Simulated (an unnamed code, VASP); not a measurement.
## BeSe: VASP beside the unnamed code

One calculation is typed for both programs; each brings its own data sets and cutoff. How far apart do they land? The cell comes out of the VASP series on this material, whose earlier steps may have relaxed, scaled or displaced it; both programs get it as it stands.

Program: the unnamed code. Level of theory: plane waves, with VASP 6.6.1 beside it; single point at LDA, single point at LDA, spin-orbit coupling and band structure at LDA. Results are calculated unless marked as measured.

## 1. The structure

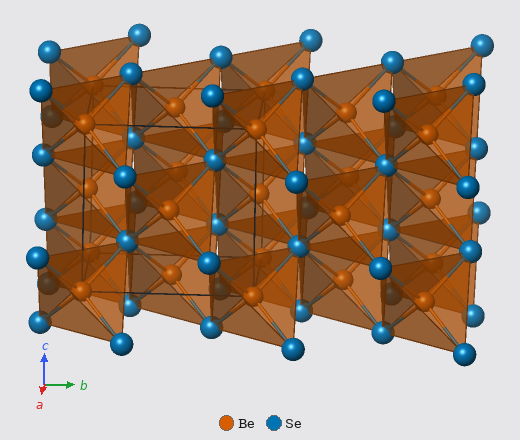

The starting structure, seen slightly off an axis (beryllium orange, selenium blue). 1×2×1 cells are drawn. This picture shows the conventional cell, with its axes. Some periodic images of atoms are drawn too.

Structure file:

```cif
data_structure
_symmetry_space_group_name_H-M 'F-43m'
_symmetry_Int_Tables_number 216
_cell_length_a 5.0700
_cell_length_b 5.0700
_cell_length_c 5.0700
_cell_angle_alpha 90.000
_cell_angle_beta 90.000
_cell_angle_gamma 90.000
_cell_volume 130.32
loop_
_atom_site_label
_atom_site_type_symbol
_atom_site_symmetry_multiplicity
_atom_site_Wyckoff_symbol
_atom_site_fract_x
_atom_site_fract_y
_atom_site_fract_z
_atom_site_occupancy
Be1 Be 4 a 0.00000 0.00000 0.00000 1
Se1 Se 4 d 0.25000 0.25000 0.75000 1
```

## 2. The unnamed code: single point, LDA

The unnamed code runs on its default PAW (the set named soft_2) files.

With cell and atoms fixed, the geometry can't cause a difference; cores, projectors, grids and the points listed under the comparison can.

input.yaml reads:

```yaml
crystal:
  lattice:
    - [0.0, 2.535, 2.535]
    - [2.535, 0.0, 2.535]
    - [2.535, 2.535, 0.0]
  atoms:
    - { symbol: Be, position: [0.0, 0.0, 0.0] }
    - { symbol: Se, position: [0.25, 0.25, 0.25] }
hamiltonian:
  xc: lda
  pseudopotentials: { kind: paw }
kpoints:
  mp_grid: { grid: [10, 10, 10] }
scf:
  occupations: { method: gaussian, width: 0.02 }
  n_extra_bands: 4
output:
  forces: true
  stress: true
  eigenvalues: true
```

Run with:

```console
$ dft run input.yaml --threads 2 --pin off --max-ram 4608MiB --backend cpu --events-out ev --progress --plain --runs-dir out
```

Numbers of over 12 decimals in the logs are rounded to 6 here.

What it wrote:

```text
scf.n_extra_bands = 4 over 9 filled bands (N_el = 18.0): the run solves 13 bands
Engine: dft, aarch64-unknown-linux-gnu
Pseudopotentials: kind: paw
Pseudopotential: Be, paw, valence charge 2, recommended cutoff 420 eV (normal), Be.paw
Pseudopotential: Se, paw, valence charge 16, recommended cutoff 420 eV (normal), Se.paw
Functional definition: SPW92
  exchange = slater_x
  correlation = pw_c
Crystal: 2 atoms, lattice volume = 32.581 Å³
Basis set: ecut = 420 eV, 609 PW (Γ)
Bands: 13, of which v1, the nominal top of the filled ones, is band 9 counted from 1 (8 counted from 0)
Symmetry: 24 space group operations
Space group: F-43m (ITA 216), of the structure as read, at distance tolerance 3.2e-5 Å
k-points: 47 of 1000 (time reversal used)
Non-local potential: Be, projectors of the file, l = 0: 2, l = 1: 2, l = 2: 1
Non-local potential: Se, projectors of the file, l = 0: 2, l = 1: 2, l = 2: 3, l = 3: 1
PAW form: soft (Blöchl's): semilocal exchange-correlation on the pseudo side does not see the compensation charge
PAW frozen core: Be, regenerated for the run's functional, and the local potential with it (the file was generated under x = pbe(κ = 0.804, μ = 0.219515), c = pbe(β = 0.066725))
PAW frozen core: Se, regenerated for the run's functional, and the local potential with it (the file was generated under x = pbe(κ = 0.804, μ = 0.219515), c = pbe(β = 0.066725))
PAW one-centre angular grid: Be, 110 points (default); XC on 64 Gauss nodes
PAW one-centre angular grid: Se, 590 points (default); XC on 64 Gauss nodes
Initial density: superposition of atomic densities (neutral atoms: chi_scale 0, normalization atom), corrected by the library's trained network
Initial wavefunctions: pseudopotential atomic-orbital guess
Functional: x = slater, c = lda
SCF iter   1: F=—  HF=-5473.137227 eV  |F-HF|=—  |Δ(HF+E_count)|=         —  Δρ=4.66e-3  dr2=3.93e-3  ethr=1.77e-3  ⟨swp⟩=6.1  Hψ=3772  notcnv=0
preconditioner: auto → none  [insulator: Δε(μ)=2.408 eV  Ē_g=12.350 eV  σ=0.020 eV  W_gap=1.00  n_scr=8 (ndim 8)  ℏωp=18.4 eV  f_vac=0.008  D(μ)=0.00/eV (n_scr^D=0)  ε∞_Penn≈3.2]
SCF iter   2: F=—  HF=-5473.136156 eV  |F-HF|=—  |Δ(HF+E_count)|=   1.07e-3  Δρ=1.77e-3  dr2=4.65e-4  ethr=2.18e-5  ⟨swp⟩=2.2  Hψ=1209  notcnv=0
SCF iter   3: F=—  HF=-5473.136074 eV  |F-HF|=—  |Δ(HF+E_count)|=   8.17e-5  Δρ=7.65e-4  dr2=8.61e-5  ethr=2.58e-6  ⟨swp⟩=2.0  Hψ=1206  notcnv=0
SCF iter   4: F=—  HF=-5473.136057 eV  |F-HF|=—  |Δ(HF+E_count)|=   1.77e-5  Δρ=1.49e-4  dr2=3.07e-6  ethr=4.78e-7  ⟨swp⟩=2.6  Hψ=1058  notcnv=0
iter 5 did not close the SCF: its close was put off for the readings that it lacked (scf_convergence_deferred on its scf_iter line)
SCF iter   5: F=-5473.136057 eV  HF=-5473.136057 eV  |F-HF|=6.83e-9  |Δ(HF+E_count)|=   2.40e-8  Δρ=6.80e-6  dr2=1.31e-8  ethr=1.70e-8  ⟨swp⟩=1.0  Hψ=611  notcnv=0
SCF iter   6: F=-5473.136057 eV  HF=-5473.136057 eV  |F-HF|=1.51e-10  |Δ(HF+E_count)|=   1.13e-9  Δρ=1.27e-6  dr2=2.64e-10  ethr=7.29e-11  ⟨swp⟩=1.6  Hψ=1940  notcnv=0
SCF 1 converged in 6 iterations: F = -5473.136057 eV  dr2 = 2.64e-10
  greatest PAW one-centre occupation: 1.000 electrons in one spin orbital (limit 2), on the Se atom at site 1 (counted from 0), in its partial waves of l = 2
SCF converged after 6 iterations
Free energy (F): -5473.136057 eV
Harris-Foulkes:  -5473.136057 eV  (|F-HF|=1.51e-10)
Internal energy: -5473.136057 eV  (E = F + TS)
E sigma→0 (E₀):  -5473.136057 eV
Fermi energy:    8.502446 eV
--- Per-component energies (eV) ---
  E_band       = -381.213345
  E_kinetic    = 141.276122
  E_local      = -2490.463865  (includes V_loc(G=0)·N_el)
  E_nonlocal   = -585.184320
  E_hartree    = 1230.216805
  E_xc         = -124.027104
  E_vxc        = -120.441127  (∫ρ·V_xc dr)
  E_paw        = -1881.486055  (= ΣΔE_a)
  E_vpaw       = 213.167171  (= ΣTr[D̂ρ^β])
  E_aug_tail   = -0.000595  (compensation charges beyond the density's cutoff)
  E_ewald      = -1765.714693
  E_core_change = 2.247649  (= ΣΔE_core)
  E_smearing   = -0.000000  (= −TS)
  E_closure    = 0.000000  (closes the sum)
  Σ components = -5473.136057   (vs F -5473.136057, Δ=0.00e0)
--- Forces (eV/Å), atoms counted from 1 ---
  atom   1  Be     0.00000000     0.00000000     0.00000000
  atom   2  Se    -0.00000000    -0.00000000     0.00000000
  max |Σ_I F_I| component: 2.88e-16 eV/Å
--- Stress (GPa, compression-positive) ---
        0.577387       0.000000      -0.000000
        0.000000       0.577387       0.000000
       -0.000000       0.000000       0.577387
  P = ⅓ Tr σ = 0.5774 GPa (5.774 kbar)
--- Band table (eV; the first three rows and the last of 47) ---
  k-point 0: bands = [... 5 lower, -6.8169, 7.3089, 7.3089, 7.3089, 11.7946, 12.2591, 12.2591, 12.2591]
  k-point 1: bands = [... 5 lower, -6.7122, 6.3444, 7.1565, 7.1565, 11.8944, 12.5085, 12.5085, 13.1501]
  k-point 2: bands = [... 5 lower, -6.4150, 4.5971, 6.8177, 6.8177, 11.8588, 13.0065, 13.0065, 14.9548]
  k-point 46: bands = [... 5 lower, -4.8477, 2.6014, 3.4457, 3.8319, 12.5312, 13.8624, 15.4124, 16.3760]
```

It took 1.7 s on 2 threads of Arm Neoverse N1, shared host; peak memory 0.28 GiB.

The column dr2 measures how far the density is from self-consistency, as an energy; F and HF (Harris–Foulkes) agree once it is small.

The run ends at a pressure of 0.58 GPa.

## 3. VASP: single point, LDA

The same cell, functional (in two slightly different forms), mesh and smearing now go to VASP, with its own data sets and cutoff.

Lines of VASP's logs that name or quote its potential files are left out.

INCAR reads:

```
SYSTEM = BeSe
PREC = Accurate
ENCUT = 400
EDIFF = 1E-08
NELM = 100
ISMEAR = 0
SIGMA = 0.02
LREAL = .FALSE.
ALGO = Normal
GGA = CA
NBANDS = 10
LORBIT = 11
LWAVE = .FALSE.
LCHARG = .FALSE.
KPAR = 4
```

POSCAR reads:

```
BeSe
1.0
    0.0000000000      2.5350000000      2.5350000000
    2.5350000000      0.0000000000      2.5350000000
    2.5350000000      2.5350000000      0.0000000000
Be Se
1 1
Direct
    0.0000000000      0.0000000000      0.0000000000
    0.2500000000      0.2500000000      0.2500000000
```

KPOINTS reads:

```
Automatic mesh
0
Gamma
10 10 10
0 0 0
```

KPOINTS_OPT reads:

```
points round the band edges
26
Reciprocal
  0.0000000000   0.0000000000   0.0000000000 1
  0.5000000000   0.5000000000   0.0000000000 1
 -0.0000000000  -0.0032276622  -0.0032276622 1
  0.0000000000   0.0032276622   0.0032276622 1
 -0.0032276622   0.0000000000  -0.0032276622 1
  0.0032276622   0.0000000000   0.0032276622 1
 -0.0032276622  -0.0032276622   0.0000000000 1
  0.0032276622   0.0032276622   0.0000000000 1
 -0.0000000000  -0.0121037334  -0.0121037334 1
  0.0000000000   0.0121037334   0.0121037334 1
 -0.0121037334   0.0000000000  -0.0121037334 1
  0.0121037334   0.0000000000   0.0121037334 1
 -0.0121037334  -0.0121037334   0.0000000000 1
  0.0121037334   0.0121037334   0.0000000000 1
  0.5000000000   0.4967723378  -0.0032276622 1
  0.5000000000   0.5032276622   0.0032276622 1
  0.4967723378   0.5000000000  -0.0032276622 1
  0.5032276622   0.5000000000   0.0032276622 1
  0.4967723378   0.4967723378   0.0000000000 1
  0.5032276622   0.5032276622   0.0000000000 1
  0.5000000000   0.4878962666  -0.0121037334 1
  0.5000000000   0.5121037334   0.0121037334 1
  0.4878962666   0.5000000000  -0.0121037334 1
  0.5121037334   0.5000000000   0.0121037334 1
  0.4878962666   0.4878962666   0.0000000000 1
  0.5121037334   0.5121037334   0.0000000000 1
```

PAW data sets: Be and Se (LDA family, release 64).

Run with:

```console
$ mpirun -np 4 vasp_std
```

What it wrote:

```text
[banner, memory and clock lines left out]
running    4 mpi-ranks, on    1 nodes
 distrk:  each k-point on    1 cores,    4 groups
 distr:  one band on    1 cores,    1 groups

 POSCAR found type information on POSCAR BeSe
 POSCAR found :  2 types and       2 ions
 LDA part: xc-table for (Slater(with rela. corr.)+CA(PZ))
 , standard interpolation
 POSCAR, INCAR and KPOINTS ok, starting setup
 FFT: planning ... GRIDC
 FFT: planning ... GRID_SOFT
 FFT: planning ... GRID
 WAVECAR not read
 entering main loop
       N       E                     dE             d eps       ncg     rms          rms(c)
DAV:   1     0.164227300111E+02    0.16423E+02   -0.32709E+03   956   0.556E+02
DAV:   2    -0.942494881030E+01   -0.25848E+02   -0.24978E+02  1322   0.976E+01
DAV:   3    -0.102170335468E+02   -0.79208E+00   -0.79147E+00  1092   0.190E+01
DAV:   4    -0.102197801293E+02   -0.27466E-02   -0.27464E-02  1204   0.131E+00
DAV:   5    -0.102197876794E+02   -0.75501E-05   -0.75500E-05  1100   0.603E-02    0.374E+00
DAV:   6    -0.100712057437E+02    0.14858E+00   -0.83174E-02  1066   0.143E+00    0.225E+00
DAV:   7    -0.100084516308E+02    0.62754E-01   -0.13522E-01  1092   0.184E+00    0.259E-01
DAV:   8    -0.100085909226E+02   -0.13929E-03   -0.27855E-03  1062   0.350E-01    0.191E-02
DAV:   9    -0.100085914526E+02   -0.52999E-06   -0.22037E-05  1178   0.337E-02    0.188E-02
DAV:  10    -0.100085925668E+02   -0.11142E-05   -0.32380E-06  1102   0.903E-03    0.273E-03
DAV:  11    -0.100085926408E+02   -0.74008E-07   -0.65183E-07  1116   0.376E-03    0.317E-03
DAV:  12    -0.100085926257E+02    0.15132E-07   -0.45509E-08  1104   0.136E-03    0.247E-04
DAV:  13    -0.100085926270E+02   -0.13010E-08   -0.47717E-09   624   0.365E-04
   1 F= -.10008593E+02 E0= -.10008593E+02  d E =-.794112E-25
 Start KPOINTS_OPT (optional k-point list driver)
k-point batch [1-26\26]
       N       E                     dE             ncg
DAV:   1     0.919589790257E+03   -0.35060E+04      520
DAV:   2     0.201858085427E+03   -0.71773E+03      784
DAV:   3     0.182255971779E+03   -0.19602E+02      692
DAV:   4     0.182215090164E+03   -0.40882E-01      662
DAV:   5     0.182214998257E+03   -0.91907E-04      648
DAV:   6     0.182214997788E+03   -0.46855E-06      670
DAV:   7     0.182214997784E+03   -0.43700E-08      642
```

Hardware: 4 MPI ranks of Intel Xeon 6975P-C (Granite Rapids), shared host.

Parts of OUTCAR (step 3):

```text
ion  position               nearest neighbor table
   1  0.000  0.000  0.000-   2 2.20   2 2.20   2 2.20   2 2.20
   2  0.250  0.250  0.250-   1 2.20   1 2.20   1 2.20   1 2.20

  LATTYP: Found a face centered cubic cell.
 ALAT       =     5.0700000000

 Subroutine GETGRP returns: Found 24 space group operations
 (whereof 24 operations were pure point group operations)

The static configuration has the point symmetry T_d .

 Found     47 irreducible k-points:

   k-points           NKPTS =     47   k-points in BZ     NKDIM =     47   number of bands    NBANDS=     10

   dimension x,y,z NGX =    24 NGY =   24 NGZ =   24
   dimension x,y,z NGXF=    48 NGYF=   48 NGZF=   48

   ENCUT  =  400.0 eV  29.40 Ry    5.42 a.u.   5.85  5.85  5.85*2*pi/ulx,y,z

   NELECT =       8.0000    total number of electrons

 k-points in reciprocal lattice and weights: Automatic mesh
   0.00000000  0.00000000  0.00000000       0.001
   0.10000000  0.00000000  0.00000000       0.008
   0.20000000  0.00000000  0.00000000       0.008
   0.30000000  0.00000000  0.00000000       0.008
   0.40000000  0.00000000  0.00000000       0.008
   0.50000000  0.00000000  0.00000000       0.004
   0.10000000  0.10000000  0.00000000       0.006
   0.20000000  0.10000000  0.00000000       0.024
   0.30000000  0.10000000  0.00000000       0.024
[...]
-0.30000000  0.40000000  0.20000000       0.024
  -0.30000000  0.50000000  0.20000000       0.012

 average (electrostatic) potential at core
       1 -32.6878       2 -59.7991

 E-fermi :   3.8848

 k-point     1 :       0.0000    0.0000    0.0000
  band No.  band energies     occupation
      1     -10.3547      2.00000
      2       3.7470      2.00000
      3       3.7470      2.00000
      4       3.7470      2.00000
      5       8.2640      0.00000
      6       8.6794      0.00000
      7       8.6794      0.00000
      8       8.6794      0.00000
      9      15.8393      0.00000
    ...

 k-point     2 :       0.1000    0.0000    0.0000
  band No.  band energies     occupation
      1     -10.2494      2.00000
      2       2.7826      2.00000
      3       3.5941      2.00000
      4       3.5941      2.00000
      5       8.3410      0.00000
      6       8.9293      0.00000
      7       8.9293      0.00000
      8       9.5921      0.00000
      9      15.6221      0.00000
    ...

 k-point     3 :       0.2000    0.0000    0.0000
  band No.  band energies     occupation
      1      -9.9505      2.00000
      2       1.0332      2.00000
      3       3.2542      2.00000
      4       3.2542      2.00000
      5       8.3000      0.00000
      6       9.4278      0.00000
      7       9.4278      0.00000
      8      11.3994      0.00000
      9      14.9996      0.00000
    ...

  Total        0.1734095      0.1734095      0.1734095      0.0000000     -0.0000000     -0.0000000
  in kB        8.5274577      8.5274577      8.5274577      0.0000000     -0.0000000     -0.0000000
  external PRESSURE =       8.5274577 kB  Pullay stress =       0.0000000 kB

  energy-cutoff  :      400.00
  volume of cell :       32.58
      direct lattice vectors                 reciprocal lattice vectors
     0.000000000  2.535000000  2.535000000    -0.197238659  0.197238659  0.197238659
     2.535000000  0.000000000  2.535000000     0.197238659 -0.197238659  0.197238659
     2.535000000  2.535000000  0.000000000     0.197238659  0.197238659 -0.197238659

 POSITION                                       TOTAL-FORCE (eV/Angst)
 -----------------------------------------------------------------------------------
      0.00000      0.00000      0.00000        -0.000000     -0.000000     -0.000000
      1.26750      1.26750      1.26750         0.000000      0.000000      0.000000
 -----------------------------------------------------------------------------------
    total drift:                               -0.000000     -0.000000     -0.000000

  FREE ENERGIE OF THE ION-ELECTRON SYSTEM (eV)
  ---------------------------------------------------
  free  energy   TOTEN  =       -10.0085926270 eV

  energy  without entropy=      -10.0085926270  energy(sigma->0) =      -10.00859263

 total charge
# of ion       s       p       d       tot
------------------------------------------
    1        0.386   0.650   0.000   1.037
    2        1.428   2.548   0.035   4.010
--------------------------------------------------
tot          1.814   3.198   0.035   5.047

[... 3 further parts left out ...]
```

The run ends at a pressure of 0.85 GPa.

## 4. Comparison

Known differences besides the PAW data sets themselves: the two LDA forms differ slightly; the data sets hold 18 valence electrons in the unnamed code (default PAW (the set named soft_2) files) and 8 in VASP; the cutoff is 420 eV in the unnamed code and 400 eV in VASP; the unnamed code makes its cores anew for this functional, VASP keeps those of its LDA data sets. Total energies have different zeros and are not compared.

Both answers:

```csv
quantity,unnamed code,VASP,difference
pressure (GPa),0.58,0.85,-0.28
gap on the k mesh (eV),2.387,2.376,+0.011
```

## 5. Looking for the cause

An all-electron run, which needs no data sets, serves as referee.

```csv
run,difference in gap on the k mesh (eV)
as above,0.011
The unnamed code's all-electron LAPW method,0.011
```

The further unnamed-code run took 12 s on 2 threads of Arm Neoverse N1, shared host.

## 6. The unnamed code: single point, LDA, spin-orbit coupling

A single point gives forces, pressure and levels at one fixed geometry, so differences don't come from the geometry; what else differs is listed under the comparison.

The cell comes out of the VASP series on this material, whose earlier steps may have relaxed, scaled or displaced it; both programs get it as it stands.

input.yaml, the sections that differ from step 2:

```yaml
hamiltonian:
  xc: lda
  pseudopotentials: { kind: paw_fr }
magnetization:
  noncollinear: true
  spin_orbit: true
scf:
  occupations: { method: gaussian, width: 0.02 }
  n_extra_bands: 8
# crystal, kpoints, output: as in step 2
```

Run with:

```console
$ dft run input.yaml --threads 2 --pin off --max-ram 4608MiB --backend cpu --events-out ev --progress --plain --runs-dir out
```

What it wrote:

```text
[...]
non-collinear run that drives no moment, with spin-orbit: no starting moment large enough to seed its density (crystal.atoms[].spin), no starting occupations that ask for one, no magnetisation constraint and no magnetic field, so the semilocal B_xc is pinned to zero
Crystal: 2 atoms, lattice volume = 32.581 Å³
Basis set: ecut = 420 eV, 609 PW (Γ)
[...]
k-point 1: bands = [... 14 lower, 7.0541, 7.0541, 7.3009, 7.3011, 11.8955, 11.8955, 12.4939, 12.4939, ... 4 higher]
  k-point 2: bands = [... 14 lower, 6.6852, 6.6852, 6.9532, 6.9535, 11.8596, 11.8596, 12.9852, 12.9852, ... 4 higher]
  k-point 46: bands = [... 14 lower, 3.3760, 3.4917, 3.8441, 3.8560, 12.5285, 12.5297, 13.8470, 13.8775, ... 4 higher]
[key lines of the parts left out:]
SCF converged after 7 iterations
Magnetization: |M| = 0.0000 μB,  M = (+0.0000, +0.0000, +0.0000) μB
Free energy (F): -5473.286486 eV
Fermi energy:    8.577374 eV
P = ⅓ Tr σ = 0.5821 GPa (5.821 kbar)
```

Elapsed: 7.8 s, on 2 threads; peak memory 0.4 GiB.

The run ends at a pressure of 0.58 GPa.

(Continued in part 2 of 2.)

[Lines on the potential files, build, host, timing and source positions are cut from VASP's logs without a mark.]

[Logs are printed without paths, hosts, clocks, repeated set-up lines and the standing remarks that a program may print on its own settings, such as how far it seeks lower states.]

[Hosts, paths, dates, database ids (printed as entryN), source tags and the programs' standing remarks are cut or masked in the printed files.]
